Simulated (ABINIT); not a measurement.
# Run report: BaZrO3, effective mass calculation (part 1 of 3)

System: BaZrO3 (Pm-3m, 5 atoms in the cell).
Method: Kohn-Sham DFT of a periodic cell, LDA, PseudoDojo NC SR LDA v0.4.1 standard, no spin polarisation (ABINIT 10.8.3).

The structure derives from an entry of the Crystallography Open Database.

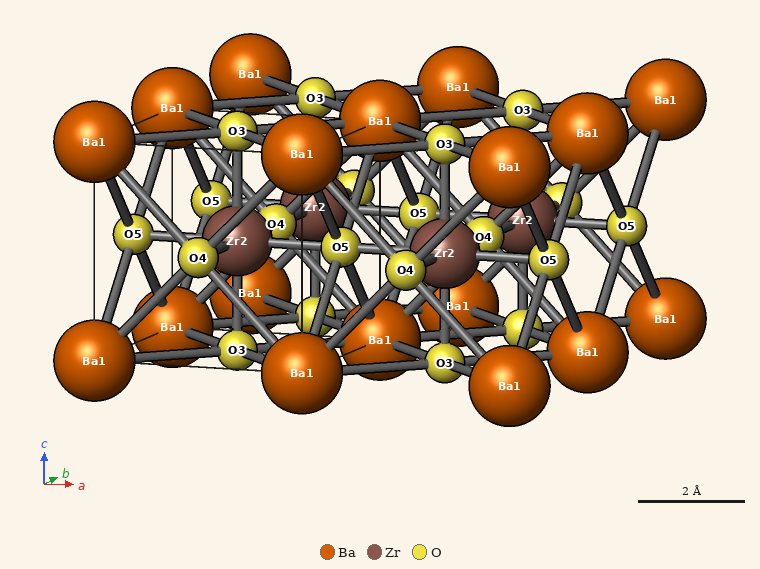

*The structure as given in the input (ball-and-stick view of the cell of the calculation, repeated 2 × 2 × 1, seen slightly off an axis; atoms are numbered from 1 in the order of the input).*

Input file
```
# Datasets
ndtset 3

# Pseudopotentials
pp_dirpath "./"
pseudos "Ba.upf, Zr.upf, O.upf"

# Structure
acell 4.19134 4.19134 4.19134 Angstrom
rprim
     1.0000000000     0.0000000000     0.0000000000
     0.0000000000     1.0000000000     0.0000000000
     0.0000000000     0.0000000000     1.0000000000
ntypat 3
znucl 56 40 8
natom 5
typat 1 2 3 3 3
xred
            0.0            0.0            0.0
            1/2            1/2            1/2
            1/2            1/2            0.0
            1/2            0.0            1/2
            0.0            1/2            1/2

# Plane-wave basis
ecut 952.398519 eV

# Exchange and correlation
ixc 7

# Bands and occupations
occopt 1

# SCF cycle
nstep 80
diemac 6.0

# Output
iomode 3
prteig 0
prtebands 0

# Dataset 1: ground state
kptopt1 1
ngkpt1 4 4 4
nshiftk1 1
shiftk1 0.0 0.0 0.0
nband1 20
tolvrs1 1.0e-14
prtden1 1
prtwf1 0

# Datasets 2 and 3: the band edges
kptopt2 0
nkpt2 2
kpt2
  1/2 1/2 1/2
  0.0 0.0 0.0
istwfk2 2*1
nband2 28
getden2 1
kptopt3 0
nkpt3 2
kpt3
  1/2 1/2 1/2
  0.0 0.0 0.0
istwfk3 2*1
nband3 28
getden3 1

# Dataset 2: bands at fixed density
iscf2 -2
nbdbuf2 2
tolwfr2 1.0e-20
nstep2 200

# Dataset 3: effective masses
iscf3 -3
getwfk3 2
rfelfd3 2
rfdir3 1 1 1
nqpt3 1
qpt3 0.0 0.0 0.0
tolwfr3 1.0e-20
nbdbuf3 2
nstep3 200
efmas3 1
efmas_bands3 18 20 21 23
efmas_calc_dirs3 1
efmas_n_dirs3 5
efmas_dirs3
  1 0 0
  0 1 0
  0 0 1
  1 1 0
  1 1 1
efmas_ntheta3 60
prtwf3 0
prtden3 0
prtpot3 0
```

Launch command:
```bash
abinit run.abi > log 2>&1
```

What the program printed
```
.Version 10.8.3 of ABINIT
 DATASET    1 : space group Pm -3 m (#221); Bravais cP (primitive cubic)
================================================================================
 Values of the parameters that define the memory need for DATASET  1.
     intxc =       0    ionmov =       0      iscf =       7    lmnmax =       6
     lnmax =       6     mgfft =      45  mpssoang =       3    mqgrid =    3001
     natom =       5  nloc_mem =       1    nspden =       1   nspinor =       1
    nsppol =       1      nsym =      48    n1xccc =    2501    ntypat =       3
    occopt =       1   xclevel =       1
       mpw =        4943          nfft =       91125          nkpt =          10
================================================================================
================================================================================

 DATASET    2 : space group Pm -3 m (#221); Bravais cP (primitive cubic)
================================================================================
 Values of the parameters that define the memory need for DATASET  2.
     intxc =       0    ionmov =       0      iscf =      -2    lmnmax =       6
     lnmax =       6     mgfft =      45  mpssoang =       3    mqgrid =    3001
     natom =       5  nloc_mem =       1    nspden =       1   nspinor =       1
    nsppol =       1      nsym =      48    n1xccc =    2501    ntypat =       3
    occopt =       1   xclevel =       1
       mpw =        4945          nfft =       91125          nkpt =           2
================================================================================
================================================================================

 DATASET    3 : space group Pm -3 m (#221); Bravais cP (primitive cubic)
================================================================================
 Values of the parameters that define the memory need for DATASET  3 (RF).
     intxc =       0      iscf =      -3    lmnmax =      18     lnmax =       6
     mgfft =      45  mpssoang =       3    mqgrid =    3001     natom =       5
  nloc_mem =       1    nspden =       1   nspinor =       1    nsppol =       1
      nsym =      48    n1xccc =    2501    ntypat =       3    occopt =       1
   xclevel =       1
      nfft =       91125          nkpt =           2
================================================================================
================================================================================

--------------------------------------------------------------------------------
------------- Echo of variables that govern the present computation ------------
--------------------------------------------------------------------------------
 -outvars: echo values of preprocessed input variables --------
            acell      7.9204847006E+00  7.9204847006E+00  7.9204847006E+00 Bohr
              amu      1.37327000E+02  9.12240000E+01  1.59994000E+01
           diemac      6.00000000E+00
             ecut      3.50000000E+01 Hartree
           getden1          0
           getden2          1
           getden3          1
           getwfk1          0
           getwfk2          0
           getwfk3          2
             iscf1          7
             iscf2         -2
             iscf3         -3
              ixc           7
           jdtset        1    2    3
           kptopt1          1
           kptopt2          0
           kptopt3          0
         kptrlatt        4    0    0      0    4    0      0    0    4
          kptrlen1     3.16819388E+01
          kptrlen2     3.00000000E+01
          kptrlen3     3.00000000E+01
            natom           5
            nband1         20
            nband2         28
            nband3         28
           nbdbuf1          0
           nbdbuf2          2
           nbdbuf3          2
           ndtset           3
            ngfft          45      45      45
             nkpt1         10
             nkpt2          2
             nkpt3          2
             nqpt1          0
             nqpt2          0
             nqpt3          1
            nstep1         80
            nstep2        200
            nstep3        200
             nsym          48
           ntypat           3
        optdriver1          0
        optdriver2          0
        optdriver3          1
           prtden1          1
           prtden2          1
           prtden3          0
        prtebands           0
           prteig           0
            prtwf1          0
            prtwf2          1
            prtwf3          0
           rfelfd1          0
           rfelfd2          0
           rfelfd3          2
           shiftk1     0.00000000E+00  0.00000000E+00  0.00000000E+00
           shiftk2     5.00000000E-01  5.00000000E-01  5.00000000E-01
           shiftk3     5.00000000E-01  5.00000000E-01  5.00000000E-01
          spgroup         221
           tolvrs1     1.00000000E-14
           tolvrs2     0.00000000E+00
           tolvrs3     0.00000000E+00
           tolwfr1     0.00000000E+00
           tolwfr2     1.00000000E-20
           tolwfr3     1.00000000E-20
            typat      1  2  3  3  3
           useylm1          0
           useylm2          0
           useylm3          1
           xangst      0.0000000000E+00  0.0000000000E+00  0.0000000000E+00
                       2.0956700000E+00  2.0956700000E+00  2.0956700000E+00
                       2.0956700000E+00  2.0956700000E+00  0.0000000000E+00
                       2.0956700000E+00  0.0000000000E+00  2.0956700000E+00
                       0.0000000000E+00  2.0956700000E+00  2.0956700000E+00
            xcart      0.0000000000E+00  0.0000000000E+00  0.0000000000E+00
                       3.9602423503E+00  3.9602423503E+00  3.9602423503E+00
                       3.9602423503E+00  3.9602423503E+00  0.0000000000E+00
                       3.9602423503E+00  0.0000000000E+00  3.9602423503E+00
                       0.0000000000E+00  3.9602423503E+00  3.9602423503E+00
             xred      0.0000000000E+00  0.0000000000E+00  0.0000000000E+00
                       5.0000000000E-01  5.0000000000E-01  5.0000000000E-01
                       5.0000000000E-01  5.0000000000E-01  0.0000000000E+00
                       5.0000000000E-01  0.0000000000E+00  5.0000000000E-01
                       0.0000000000E+00  5.0000000000E-01  5.0000000000E-01
            znucl       56.00000   40.00000    8.00000

================================================================================

 chkinp: Checking input parameters for consistency, jdtset=   1.

 chkinp: Checking input parameters for consistency, jdtset=   2.

 chkinp: Checking input parameters for consistency, jdtset=   3.

================================================================================
== DATASET  1 ==================================================================

--- !DatasetInfo
iteration_state: {dtset: 1, }
dimensions: {natom: 5, nkpt: 10, mband: 20, nsppol: 1, nspinor: 1, nspden: 1, mpw: 4943, }
cutoff_energies: {ecut:  35.0, pawecutdg:  -1.0, }
electrons: {nelect:   4.00000000E+01, charge:   0.00000000E+00, occopt:   1.00000000E+00, tsmear:   1.00000000E-02, }
meta: {optdriver: 0, ionmov: 0, optcell: 0, iscf: 7, paral_kgb: 0, }
...

 Exchange-correlation functional for the present dataset will be:
  LDA: Perdew-Wang 92 LSD fit to Ceperley-Alder data - ixc=7
  J.P.Perdew and Y.Wang, PRB 45, 13244 (1992)

 Real(R)+Recip(G) space primitive vectors, cartesian coordinates (Bohr,Bohr^-1):
 R(1)=  7.9204847  0.0000000  0.0000000  G(1)=  0.1262549  0.0000000  0.0000000
 R(2)=  0.0000000  7.9204847  0.0000000  G(2)=  0.0000000  0.1262549  0.0000000
 R(3)=  0.0000000  0.0000000  7.9204847  G(3)=  0.0000000  0.0000000  0.1262549
 Unit cell volume ucvol=  4.9688430E+02 bohr^3
 Angles (23,13,12)=  9.00000000E+01  9.00000000E+01  9.00000000E+01 degrees

 getcut: wavevector=  0.0000  0.0000  0.0000  ngfft=  45  45  45
         ecut(hartree)=     35.000   => boxcut(ratio)=   2.08594

--- Pseudopotential description ------------------------------------------------
- pspini: atom type   1  psp file is ./Ba.upf
  56.00000  10.00000  180309                  znucl, zion, pspdat
12 -1012 2 -1 1912                            pspcod,pspxc,lmax,lloc,mmax
     nproj     2     2     2

- pspini: atom type   2  psp file is ./Zr.upf
  40.00000  12.00000  180309                  znucl, zion, pspdat
12 -1012 2 -1 1584                            pspcod,pspxc,lmax,lloc,mmax
     nproj     2     2     2

- pspini: atom type   3  psp file is ./O.upf
   8.00000   6.00000  201201                  znucl, zion, pspdat
12 -1012 2 -1 926                             pspcod,pspxc,lmax,lloc,mmax
     nproj     2     2     1

   2.54614533E+03                                ecore*ucvol(ha*bohr**3)
--------------------------------------------------------------------------------

================================================================================

--- !BeginCycle
iteration_state: {dtset: 1, }
solver: {iscf: 7, nstep: 80, nline: 4, wfoptalg: 0, }
tolerances: {tolvrs: 1.00E-14, }
...

     iter   Etot(hartree)      deltaE(h)  residm     vres2
 ETOT  1  -128.28212966345    -1.283E+02 2.099E-01 6.141E+02
 ETOT  2  -128.55837829639    -2.762E-01 4.971E-03 4.878E+02
 ETOT  3  -128.71978173767    -1.614E-01 2.468E-01 1.252E+02
 ETOT  4  -128.75953431558    -3.975E-02 4.777E-03 3.138E+00
 ETOT  5  -128.76009247373    -5.582E-04 6.851E-04 1.507E+00
 ETOT  6  -128.76053528281    -4.428E-04 1.360E-05 2.118E-02
 ETOT  7  -128.76054231292    -7.030E-06 1.308E-06 1.930E-03
 ETOT  8  -128.76054252268    -2.098E-07 1.284E-07 6.360E-04
 ETOT  9  -128.76054271029    -1.876E-07 1.712E-08 6.121E-05
 ETOT 10  -128.76054272807    -1.778E-08 1.955E-09 1.832E-07
 ETOT 11  -128.76054272818    -1.087E-10 2.608E-10 5.783E-08
 ETOT 12  -128.76054272820    -1.830E-11 2.629E-11 6.877E-10
 ETOT 13  -128.76054272819     4.661E-12 2.919E-12 1.090E-10
 ETOT 14  -128.76054272820    -5.713E-12 1.939E-13 6.394E-12
 ETOT 15  -128.76054272819     5.997E-12 3.099E-14 9.103E-15

 At SCF step   15       vres2   =  9.10E-15 < tolvrs=  1.00E-14 =>converged.

 Cartesian components of stress tensor (hartree/bohr^3)
  sigma(1 1)=  2.04668875E-04  sigma(3 2)=  0.00000000E+00
  sigma(2 2)=  2.04668875E-04  sigma(3 1)=  0.00000000E+00
  sigma(3 3)=  2.04668875E-04  sigma(2 1)=  0.00000000E+00

--- !ResultsGS
iteration_state: {dtset: 1, }
comment   : Summary of ground state results
lattice_vectors:
- [  7.9204847,   0.0000000,   0.0000000, ]
- [  0.0000000,   7.9204847,   0.0000000, ]
- [  0.0000000,   0.0000000,   7.9204847, ]
lattice_lengths: [   7.92048,    7.92048,    7.92048, ]
lattice_angles: [ 90.000,  90.000,  90.000, ] # degrees, (23, 13, 12)
lattice_volume:   4.9688430E+02
convergence: {deltae:  5.997E-12, res2:  9.103E-15, residm:  3.099E-14, diffor: null, }
etotal    :  -1.28760543E+02
entropy   :   0.00000000E+00
fermie    :   2.22835749E-01
cartesian_stress_tensor: # hartree/bohr^3
- [  2.04668875E-04,   0.00000000E+00,   0.00000000E+00, ]
- [  0.00000000E+00,   2.04668875E-04,   0.00000000E+00, ]
- [  0.00000000E+00,   0.00000000E+00,   2.04668875E-04, ]
pressure_GPa:  -6.0216E+00
xred      :
- [  0.0000E+00,   0.0000E+00,   0.0000E+00, Ba]
- [  5.0000E-01,   5.0000E-01,   5.0000E-01, Zr]
- [  5.0000E-01,   5.0000E-01,   0.0000E+00,  O]
- [  5.0000E-01,   0.0000E+00,   5.0000E-01,  O]
- [  0.0000E+00,   5.0000E-01,   5.0000E-01,  O]
cartesian_forces: # hartree/bohr
- [ -0.00000000E+00,  -0.00000000E+00,  -0.00000000E+00, ]
- [ -0.00000000E+00,  -0.00000000E+00,  -0.00000000E+00, ]
- [ -0.00000000E+00,  -0.00000000E+00,  -0.00000000E+00, ]
- [ -0.00000000E+00,  -0.00000000E+00,  -0.00000000E+00, ]
- [ -0.00000000E+00,  -0.00000000E+00,  -0.00000000E+00, ]
force_length_stats: {min:   0.00000000E+00, max:   0.00000000E+00, mean:   0.00000000E+00, }
...

 Integrated electronic density in atomic spheres:
```

Run time: the ABINIT run behind this (5 atoms in its input) took 79 s of wall time on one thread of Intel Xeon Platinum 8375C (Ice Lake). The host was shared with other jobs, which can slow a run.
